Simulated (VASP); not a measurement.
# BiTeBr and BiTeI: how the bands change down the column

BiTeBr and BiTeI in one structure type (P3m1), both from an LDA calculation with spin–orbit coupling by VASP. They differ in one element alone, Br and I, which stand in one column of the periodic table. Each panel has its zero at its own valence-band top.

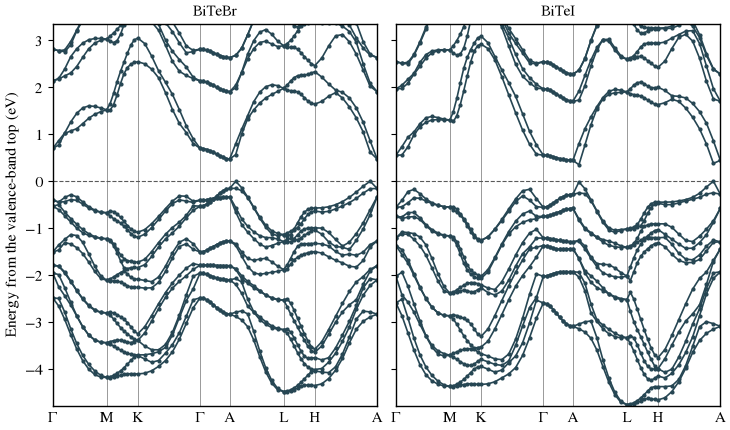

| compound | a (Å) | gap on the path (eV) | kind | valence top | conduction bottom |
| --- | --- | --- | --- | --- | --- |
| BiTeBr | 4.31 | 0.47 | indirect | between A and H (about 11 % of the way from A) | A |
| BiTeI | 4.34 | 0.35 | indirect | between A and H (about 11 % of the way from A) | between A and L (about 11 % of the way from A) |

From BiTeBr to BiTeI the gap falls, from 0.47 to 0.35 eV. Both gaps are indirect on this path. Spin–orbit coupling is included.

Wall times of the underlying runs (VASP, SCF and bands, LDA, spin-orbit, 3 atoms, k-mesh 6×6×4, cutoff 350 eV), on shared hosts:

| formula | hardware | wall time |
| --- | --- | --- |
| BiTeBr | 4 MPI ranks of Intel Xeon Platinum 8375C at 2.90GHz (Ice Lake) | 2.2 min |
| BiTeI | 4 MPI ranks of AMD EPYC 9R45 (Zen 5) | 65 s |
